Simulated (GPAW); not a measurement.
# Angle-resolved view of monolayer T-SnS2

Aim: the bands that angle-resolved photoemission would see on monolayer T-SnS2, and the vacuum level. Spin–orbit coupling is left out of the bands unless a step names it.

Main program and level: GPAW 26.7.0; DFT, PBEsol, PAW datasets of GPAW, plane waves, scalar-relativistic.

**1. Starting point**

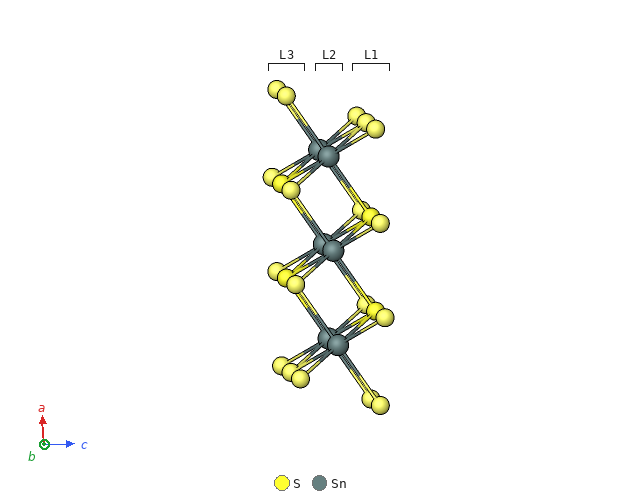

The cell as given, from the side, with the c axis across the page (sulfur yellow, tin teal). 2×1×1 cells are drawn. Some periodic images of atoms are drawn too.

The cell holds 3 atoms: 2 S and 1 Sn. Its edges and angles: a = 3.639 Å, b = 3.639 Å, c = 17.934 Å, α = 90.0°, β = 90.0°, γ = 120.0°. It derives from SnS2. How the cell was made: sheets cut from a layered crystal; 1 sheet. Regions: L1, 1 atom (1 S); L2, 1 atom (1 Sn); L3, 1 atom (1 S). Vacuum lies along c.

Coordinates:

```cif
data_structure
_symmetry_space_group_name_H-M 'P 1'
_symmetry_Int_Tables_number 1
_cell_length_a 3.6390
_cell_length_b 3.6390
_cell_length_c 17.9340
_cell_angle_alpha 90.000
_cell_angle_beta 90.000
_cell_angle_gamma 120.000
_cell_volume 205.67
loop_
_atom_site_label
_atom_site_type_symbol
_atom_site_fract_x
_atom_site_fract_y
_atom_site_fract_z
_atom_site_occupancy
S1 S 0.33333 0.66667 0.58180 1
Sn2 Sn 0.00000 0.00000 0.50000 1
S3 S 0.66667 0.33333 0.41820 1
```

**2. Relaxing the atoms**

The cut or typed positions aren't at rest, and spectra shift with geometry, so the relaxation comes first.

run.py

```python
import json
import numpy as np
from ase import Atoms
from ase.parallel import paropen
from gpaw import GPAW, PW, FermiDirac, Mixer, MixerDif, setup_paths
from ase.constraints import FixAtoms
from ase.optimize import BFGS

setup_paths.insert(0, '.')
atoms = Atoms(['S', 'Sn', 'S'],
              cell=[[3.639, 0.0, 0.0], [-1.8195, 3.151466, 0.0], [0.0, 0.0, 17.934]],
              scaled_positions=[[0.333333, 0.666667, 0.5818], [0.0, 0.0, 0.5], [0.666667, 0.333333, 0.4182]],
              pbc=(True, True, True))
params = dict(mode=PW(420),
              xc='PBEsol',
              kpts={'size': (6, 6, 1), 'gamma': True},
              occupations=FermiDirac(0.02),
              nbands=-8,
              maxiter=200,
              txt='gs.txt',
              mixer=Mixer(0.05, 8, 80))
atoms.calc = calc = GPAW(**params)
opt = BFGS(atoms, trajectory='relax.traj', logfile='relax.log')
done = opt.run(fmax=0.03, steps=45)
atoms.get_potential_energy()
ef = calc.get_fermi_level()
nk, ns = len(calc.get_ibz_k_points()), calc.get_number_of_spins()
out = dict(free=atoms.get_potential_energy(force_consistent=True), ef=ef, nel=calc.get_number_of_electrons(), cell=atoms.cell[:], frac=atoms.get_scaled_positions(wrap=False),
           eig=[[calc.get_eigenvalues(k, s) for k in range(nk)] for s in range(ns)], forces=atoms.get_forces(apply_constraint=False), done=bool(done))
out['v'] = calc.get_electrostatic_potential().mean(axis=(0, 1))
with paropen('out.json', 'w') as f:
    json.dump(out, f, default=lambda a: a.tolist())
```

Started as:

```bash
$ gpaw-setup -f PBEsol S > setup.log
$ gpaw-setup -f PBEsol Sn > setup.log
$ OMP_NUM_THREADS=1 mpirun -n 4 gpaw python run.py > run.log
```

Numbers of over 12 decimals in the logs are rounded to 6 here.

The program printed:

```text
__  _  _
 | _ |_)|_||  |
 |__||  | ||/\| - 26.7.0

units:  Angstrom and eV
cores:  4
OpenMP: True

Versions:

Paths:

Git-hashes:

OMP_NUM_THREADS: 1

Environment variables:
  GPAW_CPUPY:          False
  GPAW_DEBUG:          False
  GPAW_MPI_BACKEND:    cgpaw
  GPAW_MPI_OPTIONS:    None
  GPAW_NO_C_EXTENSION: False
  GPAW_NO_GPU_MPI:     False
  GPAW_TRACE:          False
  GPAW_USE_GPUS:       False

Input parameters:
  mode=PW(ecut=420.0),
  kpts=MonkhorstPack(size=(6, 6, 1), gamma=True),
  maxiter=200,
  mixer=Pulay(name='pulay', nmaxold=8, beta=0.05, weight=80, sigma=0.015, g_ss=None),
  nbands=-8,
  occupations=Occupations(name='fermi-dirac', width=0.02, fixmagmom=False),
  xc=XC(name='PBEsol')

Diagonalizing LCAO Hamiltonian
Converting LCAO to pw mode

         S

       Sn
            S

Atoms  # Å, Bohr magnetons
|   | symbol |         x |        y |         z |    initial magnetic moments |
|---|--------|-----------|----------|-----------|-----------------------------|
| 0 |      S | -0.000002 | 2.100978 | 10.434001 | ( 0.0000,  0.0000,  0.0000) |
| 1 |     Sn |  0.000000 | 0.000000 |  8.967000 | ( 0.0000,  0.0000,  0.0000) |
| 2 |      S |  1.819502 | 1.050488 |  7.499999 | ( 0.0000,  0.0000,  0.0000) |

Unit cell  # Å
| periodic |         x |        y |         z |   lengths |     angles |
|----------|-----------|----------|-----------|-----------|------------|
|      yes |  3.639000 | 0.000000 |  0.000000 |  3.639000 |  90.000000 |
|      yes | -1.819500 | 3.151466 |  0.000000 |  3.639000 |  90.000000 |
|      yes |  0.000000 | 0.000000 | 17.934000 | 17.934000 | 120.000003 |

Number of symmetries: 2
Symmetry operations  # r_c * U_cc + t_c -> r_c
|   | kind |            matrix            |
|---|------|------------------------------|
| 0 |  E   |  1, 0, 0,  0, 1, 0,  0, 0, 1 |
| 1 |  i   | -1, 0, 0,  0,-1, 0,  0, 0,-1 |

BZ-sampling:
  Number of BZ points: 36
  Number of IBZ points: 20

  Monkhorst-Pack size: [6, 6, 1]
  Monkhorst-Pack shift: [0.083333, 0.083333, 0.0]

K-points  # in reciprocal-cell coordinates
|     |                                coordinates |     weight |
|-----|--------------------------------------------|------------|
|   0 | (  0.00000000,   0.00000000,   0.00000000) | 0.02777778 |
|   1 | (  0.00000000,   0.16666667,   0.00000000) | 0.05555556 |
|   2 | (  0.00000000,   0.33333333,   0.00000000) | 0.05555556 |
|   3 | (  0.00000000,   0.50000000,   0.00000000) | 0.02777778 |
|   4 | (  0.16666667,  -0.33333333,   0.00000000) | 0.05555556 |
|   5 | (  0.16666667,  -0.16666667,   0.00000000) | 0.05555556 |
|   6 | (  0.16666667,   0.00000000,   0.00000000) | 0.05555556 |
|   7 | (  0.16666667,   0.16666667,   0.00000000) | 0.05555556 |
|   8 | (  0.16666667,   0.33333333,   0.00000000) | 0.05555556 |
|   9 | (  0.16666667,   0.50000000,   0.00000000) | 0.05555556 |
| ... |                                            |            |
|  19 | (  0.50000000,   0.50000000,   0.00000000) | 0.02777778 |

Plane wave coefficients: 4062
Cutoff: 420.0 eV

Spin-components: 1 (collinear spins)
Bands:           21
Projectors:      16
Spin-degeneracy: 2
Datatype:        complex128

  Storage: CPU
  Wave functions: 26_362_560 bytes (6_590_640 per core)
  Projectors: 28_873_280 bytes (7_218_320 per core)

Parallelization:
  kpt:    4
  domain: 1
  band:   1

Density:
  Valence electrons: 26.0
  Components: 1
  Grid points: [18 18 90]
  Charge: 0.0  # |e|

Potential:
  Grid points: [18 18 90]

species:
  S:
    name:    Sulfur
    Z:       16.0
    valence: 6
    core:    10
    charge:  0.0  # [|e|]
    compensation charges:
      type: gauss
      rc: 0.24  # [Å]
      lmax: 2
    cutoffs:
      filter: 1.77  # [Å]
      core: 1.66  # [Å]
    projectors
    | kind |    occ | energy [eV] | rcut [Å] |
    |------|--------|-------------|----------|
    |   3s |  2.000 |     -17.192 |    0.974 |
    |   3p |  4.000 |      -6.978 |    0.979 |
    |    s |        |      10.020 |    0.974 |
    |    p |        |      20.234 |    0.979 |
    |    d |        |       0.000 |    0.900 |

    Using partial waves for S as LCAO basis

  Sn:
    name:    Tin
    Z:       50.0
    valence: 14
    core:    36
    charge:  0.0  # [|e|]
    compensation charges:
      type: gauss
      rc: 0.38  # [Å]
      lmax: 2
    cutoffs:
      filter: 2.23  # [Å]
      core: 2.35  # [Å]
    projectors
    | kind |    occ | energy [eV] | rcut [Å] |
    |------|--------|-------------|----------|
    |   5s |  2.000 |     -10.584 |    1.201 |
    |   5p |  2.000 |      -3.711 |    1.270 |
    |   4d | 10.000 |     -25.798 |    1.185 |
    |    s |        |      16.628 |    1.201 |
    |    p |        |      23.501 |    1.270 |
    |    d |        |       1.413 |    1.185 |

    Using partial waves for Sn as LCAO basis

Reference energy: -189616.302005  # eV

eigensolver:
  PPCG
  Converge bands: occupied
  niter=2

density mixing:
  Pulay-Mixer
  Linear mixing parameters: 0.05
  Old densities: 8
  Fourier metric: weight=80, sigma=0.015

occupation numbers:
  Fermi-Dirac:
    width: 0.0200  # eV

poisson solver:
  ecut: 3360.0  # eV

xc functional:
  name: PBEsol with 2 nearest neighbor stencil

Initialization done in: 0.838 s

convergence criteria:
- Maximum [total energy] change in last 3 cyles: 0.0005 eV / valence electron
- Maximum integral of absolute [dens]ity change: 0.0001 electrons / valence electron
- Maximum integral of absolute [eigenst]ate change: 4e-08 eV^2 / valence electron
maximum number of iterations: 200

SCF iterations
|iter     |     time |      energy | eigst |  dens |
|---------|----------|-------------|-------|-------|
|iter:   1|       0s |  -14.769399 | +0.16 |       |
|iter:   2|       1s |  -14.694643 | -1.51 | -1.16 |
|iter:   3|       2s |  -14.383074 | -1.87 | -1.20 |
|iter:   4|       2s |  -14.354986 | -2.45 | -1.45 |
|iter:   5|       3s |  -14.338362 | -2.57 | -1.59 |
|iter:   6|       4s |  -14.347182 | -2.73 | -1.93 |
|iter:   7|       5s |  -14.334293c| -3.10 | -2.06 |
|iter:   8|       5s |  -14.334350c| -4.61 | -3.00 |
|iter:   9|       6s |  -14.334356c| -5.31 | -3.06 |
|iter:  10|       7s |  -14.334339c| -5.62 | -3.34 |
|iter:  11|       8s |  -14.334343c| -6.46 | -3.79 |
|iter:  12|       8s |  -14.334343c| -7.40c| -4.22c|

Converged in 12 steps
SCF loop duration: 8.621 s (0.718 s/step)
Energy contributions relative to reference atoms: (reference = -189616.302005)

Energy contributions:
  Kinetic:          20.976123
  Coulomb:         -19.295980
  Zero:              0.055436
  External:          0.000000
  Xc:              -16.069923
  Entropy:          -0.000000
  Spinorbit:         0.000000
  ----------------------------
  Free energy:     -14.334343
  Extrapolated:    -14.334343

dipole moment: (-6.059851, -10.495969, 0.000014)  # |e|*Ang

Fermi level: -2.085
Eigenvalues  # (at kpt = [0.000, 0.000, 0.000])
| band index |      eig [eV] | occ [0-2] |
|------------|---------------|-----------|
|          0 |       -23.762 |     2.000 |
|        ... |               |           |
|          5 |       -16.671 |     2.000 |
|          6 |       -14.817 |     2.000 |
|          7 |        -8.000 |     2.000 |
|          8 |        -3.954 |     2.000 |
|          9 |        -3.565 |     2.000 |
|         10 |        -3.565 |     2.000 |
|         11 |        -3.156 |     2.000 |
|         12 |        -3.156 |     2.000 |
|         13 |        -0.551 |     0.000 |
|         14 |         0.681 |     0.000 |
|         15 |         2.348 |     0.000 |
|         16 |         2.348 |     0.000 |
|         17 |         3.302 |     0.000 |
|         18 |         3.461 |     0.000 |
|         19 |         4.348 |     0.000 |
|         20 |         5.600 |     0.000 |

Gap: 1.565 eV
Transition (v -> c):
  (s=0, k=5, n=12, [0.17, -0.17, 0.00]) -> (s=0, k=3, n=13, [0.00, 0.50, 0.00])
Direct/indirect transitions are different
Direct gap: 1.829 eV
Transition at: (s=0, k=19, n=12, [0.50, 0.50, 0.00])

Forces  # eV/Ang
|        x |        y |        z |
|----------|----------|----------|
| -0.00012 |  0.00002 |  0.08675 |  # S    0
|  0.00000 |  0.00000 |  0.00000 |  # Sn   1
|  0.00012 | -0.00002 | -0.08675 |  # S    2

Force computation time: 0.074  # s

         S

       Sn
            S

Atoms  # Å, Bohr magnetons
|   | symbol |         x |        y |         z |    initial magnetic moments |
|---|--------|-----------|----------|-----------|-----------------------------|
| 0 |      S | -0.000004 | 2.100979 | 10.435240 | ( 0.0000,  0.0000,  0.0000) |
| 1 |     Sn |  0.000000 | 0.000000 |  8.967000 | ( 0.0000,  0.0000,  0.0000) |
| 2 |      S |  1.819504 | 1.050487 |  7.498760 | ( 0.0000,  0.0000,  0.0000) |

Unit cell  # Å
| periodic |         x |        y |         z |   lengths |     angles |
|----------|-----------|----------|-----------|-----------|------------|
|      yes |  3.639000 | 0.000000 |  0.000000 |  3.639000 |  90.000000 |
|      yes | -1.819500 | 3.151466 |  0.000000 |  3.639000 |  90.000000 |
|      yes |  0.000000 | 0.000000 | 17.934000 | 17.934000 | 120.000003 |

Initialization done in: 0.174 s

convergence criteria:
- Maximum [total energy] change in last 3 cyles: 0.0005 eV / valence electron
- Maximum integral of absolute [dens]ity change: 0.0001 electrons / valence electron
- Maximum integral of absolute [eigenst]ate change: 4e-08 eV^2 / valence electron
maximum number of iterations: 200

SCF iterations
|iter     |     time |      energy | eigst |  dens |
|---------|----------|-------------|-------|-------|
|iter:   1|       9s |  -14.334599c| -5.21 |       |
|iter:   2|      10s |  -14.334580c| -6.85 | -3.41 |
|iter:   3|      11s |  -14.334527c| -5.57 | -3.48 |
|iter:   4|      11s |  -14.334525c| -7.39 | -3.86 |
|iter:   5|      12s |  -14.334514c| -6.70 | -3.99 |
|iter:   6|      13s |  -14.334514c| -7.14 | -4.15c|
|iter:   7|      13s |  -14.334514c| -7.93c| -4.36c|

Converged in 7 steps
SCF loop duration: 4.933 s (0.705 s/step)
Energy contributions relative to reference atoms: (reference = -189616.302005)

Energy contributions:
  Kinetic:          20.833330
  Coulomb:         -19.172433
  Zero:              0.052043
  External:          0.000000
  Xc:              -16.047453
  Entropy:          -0.000000
  Spinorbit:         0.000000
  ----------------------------
  Free energy:     -14.334514
  Extrapolated:    -14.334514

dipole moment: (-6.059448, -10.495270, 0.000463)  # |e|*Ang

Fermi level: -2.085
Eigenvalues  # (at kpt = [0.000, 0.000, 0.000])
| band index |      eig [eV] | occ [0-2] |
|------------|---------------|-----------|
|          0 |       -23.762 |     2.000 |
|        ... |               |           |
|          5 |       -16.666 |     2.000 |
|          6 |       -14.816 |     2.000 |
|          7 |        -8.004 |     2.000 |
|          8 |        -3.956 |     2.000 |
|          9 |        -3.562 |     2.000 |
|         10 |        -3.562 |     2.000 |
|         11 |        -3.153 |     2.000 |
|         12 |        -3.153 |     2.000 |
|         13 |        -0.552 |     0.000 |
|         14 |         0.684 |     0.000 |
|         15 |         2.350 |     0.000 |
|         16 |         2.350 |     0.000 |
|         17 |         3.302 |     0.000 |
|         18 |         3.462 |     0.000 |
|         19 |         4.348 |     0.000 |
|         20 |         5.600 |     0.000 |

Gap: 1.561 eV
Transition (v -> c):
  (s=0, k=5, n=12, [0.17, -0.17, 0.00]) -> (s=0, k=3, n=13, [0.00, 0.50, 0.00])
Direct/indirect transitions are different
Direct gap: 1.826 eV
Transition at: (s=0, k=16, n=12, [0.50, 0.00, 0.00])

Forces  # eV/Ang
|        x |        y |        z |
|----------|----------|----------|
|  0.00002 | -0.00000 |  0.06925 |  # S    0
|  0.00000 |  0.00000 |  0.00000 |  # Sn   1
| -0.00002 |  0.00000 | -0.06925 |  # S    2

Force computation time: 0.062  # s

         S

       Sn
            S

Atoms  # Å, Bohr magnetons
|   | symbol |         x |        y |         z |    initial magnetic moments |
|---|--------|-----------|----------|-----------|-----------------------------|
| 0 |      S | -0.000002 | 2.100978 | 10.440144 | ( 0.0000,  0.0000,  0.0000) |
| 1 |     Sn |  0.000000 | 0.000000 |  8.967000 | ( 0.0000,  0.0000,  0.0000) |
| 2 |      S |  1.819502 | 1.050488 |  7.493856 | ( 0.0000,  0.0000,  0.0000) |

Unit cell  # Å
| periodic |         x |        y |         z |   lengths |     angles |
|----------|-----------|----------|-----------|-----------|------------|
|      yes |  3.639000 | 0.000000 |  0.000000 |  3.639000 |  90.000000 |
|      yes | -1.819500 | 3.151466 |  0.000000 |  3.639000 |  90.000000 |
|      yes |  0.000000 | 0.000000 | 17.934000 | 17.934000 | 120.000003 |

Initialization done in: 0.174 s

convergence criteria:
- Maximum [total energy] change in last 3 cyles: 0.0005 eV / valence electron
- Maximum integral of absolute [dens]ity change: 0.0001 electrons / valence electron
- Maximum integral of absolute [eigenst]ate change: 4e-08 eV^2 / valence electron
maximum number of iterations: 200

SCF iterations
|iter     |     time |      energy | eigst |  dens |
|---------|----------|-------------|-------|-------|
|iter:   1|      14s |  -14.336244c| -3.97 |       |
|iter:   2|      15s |  -14.335936c| -5.64 | -2.79 |
|iter:   3|      16s |  -14.335057c| -4.34 | -2.87 |
|iter:   4|      17s |  -14.335027c| -6.18 | -3.26 |
|iter:   5|      17s |  -14.334864c| -5.53 | -3.40 |
|iter:   6|      18s |  -14.334856c| -6.10 | -3.55 |
|iter:   7|      19s |  -14.334851c| -6.78 | -3.80 |
|iter:   8|      19s |  -14.334851c| -7.24 | -4.07c|
|iter:   9|      20s |  -14.334851c| -8.08c| -4.85c|

Converged in 9 steps
SCF loop duration: 6.091 s (0.677 s/step)
Energy contributions relative to reference atoms: (reference = -189616.302005)

Energy contributions:
  Kinetic:          20.402898
  Coulomb:         -18.827655
  Zero:              0.053407
  External:          0.000000
  Xc:              -15.963501
  Entropy:          -0.000000
  Spinorbit:         0.000000
  ----------------------------
  Free energy:     -14.334851
  Extrapolated:    -14.334851

dipole moment: (-6.059653, -10.495626, 0.000134)  # |e|*Ang

Fermi level: -2.085
Eigenvalues  # (at kpt = [0.000, 0.000, 0.000])
| band index |      eig [eV] | occ [0-2] |
|------------|---------------|-----------|
|          0 |       -23.759 |     2.000 |
|        ... |               |           |
|          5 |       -16.644 |     2.000 |
|          6 |       -14.811 |     2.000 |
|          7 |        -8.018 |     2.000 |
|          8 |        -3.965 |     2.000 |
|          9 |        -3.546 |     2.000 |
|         10 |        -3.546 |     2.000 |
|         11 |        -3.140 |     2.000 |
|         12 |        -3.140 |     2.000 |
|         13 |        -0.556 |     0.000 |
|         14 |         0.696 |     0.000 |
|         15 |         2.358 |     0.000 |
|         16 |         2.358 |     0.000 |
|         17 |         3.303 |     0.000 |
|         18 |         3.462 |     0.000 |
|         19 |         4.350 |     0.000 |
|         20 |         5.604 |     0.000 |

Gap: 1.546 eV
Transition (v -> c):
  (s=0, k=5, n=12, [0.17, -0.17, 0.00]) -> (s=0, k=3, n=13, [0.00, 0.50, 0.00])
Direct/indirect transitions are different
Direct gap: 1.815 eV
Transition at: (s=0, k=3, n=12, [0.00, 0.50, 0.00])

Forces  # eV/Ang
|        x |        y |        z |
|----------|----------|----------|
|  0.00001 | -0.00000 |  0.00666 |  # S    0
|  0.00000 |  0.00000 |  0.00000 |  # Sn   1
| -0.00001 |  0.00000 | -0.00666 |  # S    2

Force computation time: 0.079  # s
```

Elapsed: 23 s, on 4 MPI ranks of Arm Neoverse V2, shared host.

The steps of the relaxation:

```csv
step,energy less that of the first step (eV),largest force (eV/Å)
1,0.0000,0.0867
2,-0.0002,0.0692
3,-0.0005,0.0067
```

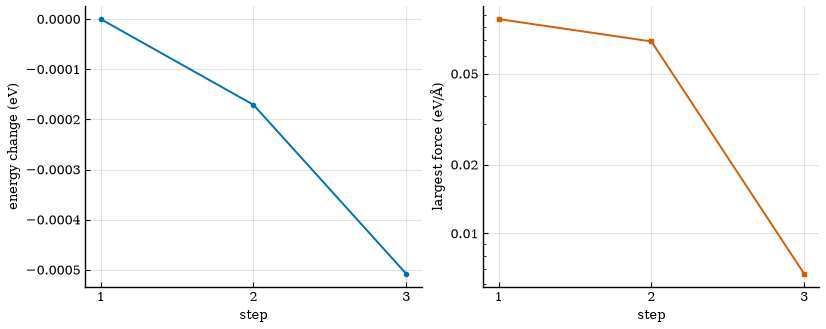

Energy and largest force along the relaxation.

The relaxed structure:

```xyz
3
Lattice="3.6390 0.0000 0.0000 -1.8195 3.1515 0.0000 0.0000 0.0000 17.9340" Properties=species:S:1:pos:R:3
S     0.0000    2.1010   10.4401
Sn    0.0000    0.0000    8.9670
S     1.8195    1.0505    7.4939
```

A gap read on the k-mesh alone can miss the band edges.

This step gave:

| Item | Value |
| --- | --- |
| free energy | -14.33 eV |
| Fermi energy | -2.085 eV |
| gap on the k-mesh | 1.546 eV |
| ionisation potential, upper face | 6.750 eV |
| upper vacuum level less the lowest empty level (Kohn–Sham affinity) | 5.204 eV |
| ionisation potential, lower face | 6.750 eV |

(Part 1 of 2 ends here.)

[Logs are printed without paths, hosts, clocks, repeated set-up lines and the standing remarks that a program may print on its own settings, such as how far it seeks lower states.]

[Hosts, paths, dates, database ids (printed as entryN), source tags and the programs' standing remarks are cut or masked in the printed files.]

[Maps of the electrostatic potential energy from the unnamed code leave out the sawtooth potential of an applied field or a dipole correction, so their vacuum need not be flat; work functions include it.]
